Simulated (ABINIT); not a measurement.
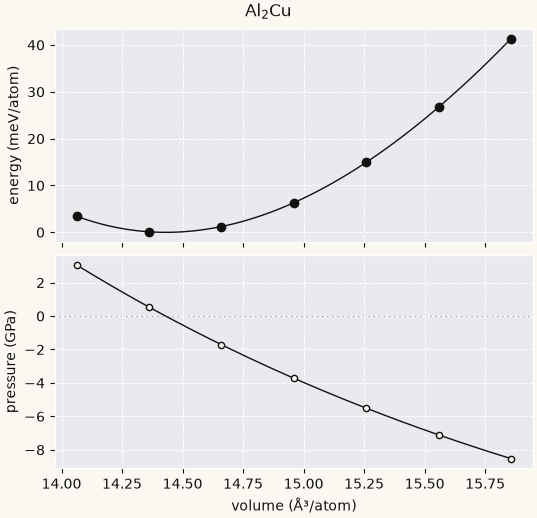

The picture above shows the energy and pressure against volume for Al₂Cu, space group I4/mcm (No. 140).

Starting cell:
```
Cu Al
1.0
    -3.03350    3.03350    2.43850
     3.03350   -3.03350    2.43850
     3.03350    3.03350   -2.43850
Cu Al
2 4
Direct
  0.25000 0.25000 0.00000
  0.75000 0.75000 0.00000
  0.34190 0.15810 0.50000
  0.84190 0.34190 0.18380
  0.65810 0.84190 0.50000
  0.15810 0.65810 0.81620
```

How it was computed, with ABINIT 10.8.3: plane-wave DFT, no spin polarisation; energies at scaled volumes of the given cell, shape and fractions fixed, counted from the fit's minimum, third-order Birch-Murnaghan fit. Level: PBEsol.

| setting | value |
| --- | --- |
| k mesh | 7×7×7 |
| occupations | Fermi–Dirac |
| smearing width | 0.05 eV |
| potentials | PseudoDojo NC SR PBEsol v0.4.1 standard |
| wave cutoff | 1252 eV |

Question: Give the fitted equation-of-state parameters.

Answer: A third-order Birch–Murnaghan fit gives V0 = 14.43 Å³/atom, B0 = 112 GPa and B′ = 4.5.

Question: What does the pressure do across the range?

Answer: It falls from 3.06 GPa at volume 14.06 Å³/atom to −8.53 GPa at 15.86 Å³/atom, and changes sign near 14.43 Å³/atom.

Note: pressures at fixed basis lie under the slope of the energies; shape and atomic fractions are frozen while scaling, which makes layered, chain and framework solids too stiff.

Timing: the PBEsol equation of state behind this (6 atoms in its input) took 27 min of wall time on 4 MPI ranks of Arm Neoverse V2. The command was `mpirun --bind-to none -np 4 abinit run.abi > log 2>&1`. The host was shared with other jobs, which can slow a run.
